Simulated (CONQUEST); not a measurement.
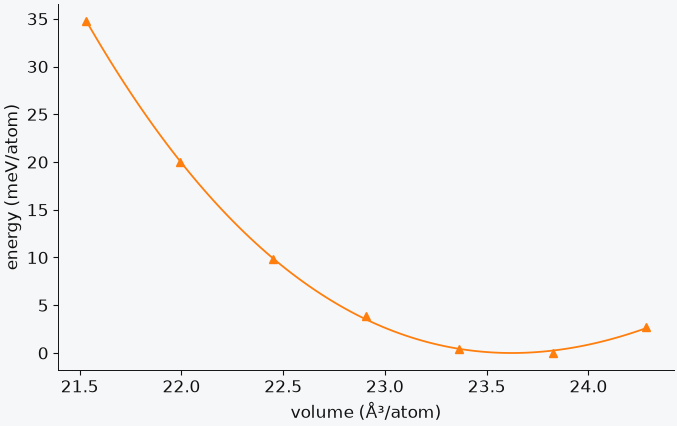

Computed with CONQUEST 1.3: DFT in numerical atomic orbitals with pseudopotentials, no spin polarisation; energies at scaled volumes of the given cell, shape and fractions fixed, counted from the fit's minimum, third-order Birch-Murnaghan fit. Level: PBE.

| setting | value |
| --- | --- |
| k mesh | 6×6×4 |
| occupations | Fermi–Dirac |
| smearing width | 0.05 eV |
| potentials | PseudoDojo NC PBE |
| program settings | basis DZP, grid points 40,48,72 |

Cell as given: a = 4.239 Å, b = 4.416 Å, c = 7.342 Å, α = 90.00°, β = 90.00°, γ = 90.00°; 6 atoms.

Caption: Energy against volume for CaGa₂, space group P6/mmm (No. 191).

A third-order Birch–Murnaghan fit gives V0 = 23.62 Å³/atom, B0 = 48.3 GPa and B′ = 6.2. The energy is 34.82 meV/atom at volume 21.53 Å³/atom and 2.72 meV/atom at 24.28 Å³/atom; the lowest computed point is at volume 23.82 Å³/atom (−0.03 meV/atom), and no other minimum shows.

Limits of the calculation: shape and atomic fractions are frozen while scaling, which makes layered, chain and framework solids too stiff.

Run time: the PBE equation of state behind this took 14 min on one thread of Intel Xeon Platinum 8559C (Emerald Rapids). The host was shared with other jobs, which can slow a run.
